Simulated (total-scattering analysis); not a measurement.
# Aqueous NaI at different concentrations

Here are three simulated samples of aqueous NaI at 300 K that differ in molality. The method: classical molecular dynamics, Joung-Cheatham ions (J. Phys. Chem. B 112, 9020 (2008)); SPC/E water (Berendsen, Grigera and Straatsma, J. Phys. Chem. 91, 6269 (1987)). Each curve is an average over some 12 ps.

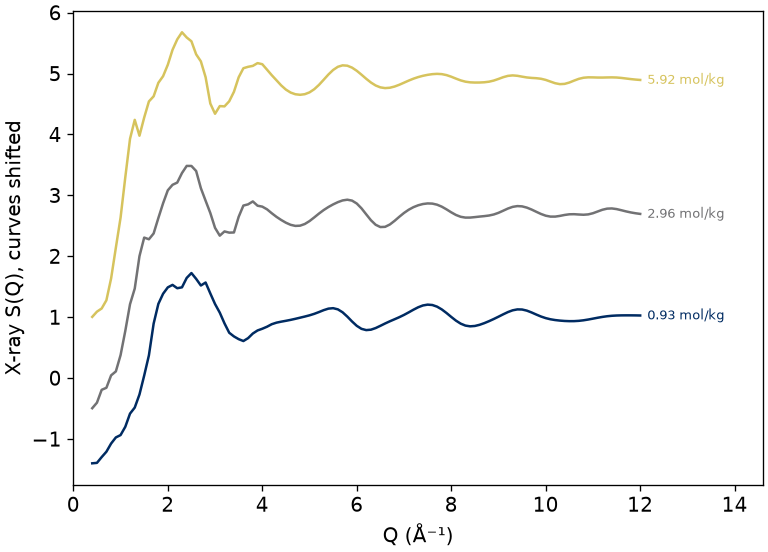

| molality (mol/kg) | density (g/cm³) | highest peak of S(Q) (Å⁻¹) | S there |
| --- | --- | --- | --- |
| 0.93 | 1.09 | 2.50 | 1.72 |
| 2.96 | 1.28 | 2.45 | 1.77 |
| 5.92 | 1.48 | 2.29 | 1.77 |

The density rises by 35 % from 0.93 mol/kg to 5.92 mol/kg. S(Q) may fall below zero in this (Faber–Ziman) form, because a smooth part from the difference between the atoms, ⟨f²⟩ − ⟨f⟩², is taken off first.

Wall times in the study that this comes from, which may hold more runs than are used here (LAMMPS), all on 1 thread of Arm Neoverse V2, shared host:

| run | formula | atoms | wall time |
| --- | --- | --- | --- |
| dynamics of 21800 steps in all | NaH120IO60 | 910 | 76 s |
| dynamics of 21797 steps in all | Na4H150I4O75 | 932 | 74 s |
| dynamics of 21799 steps in all | Na8H150I8O75 | 964 | 70 s |
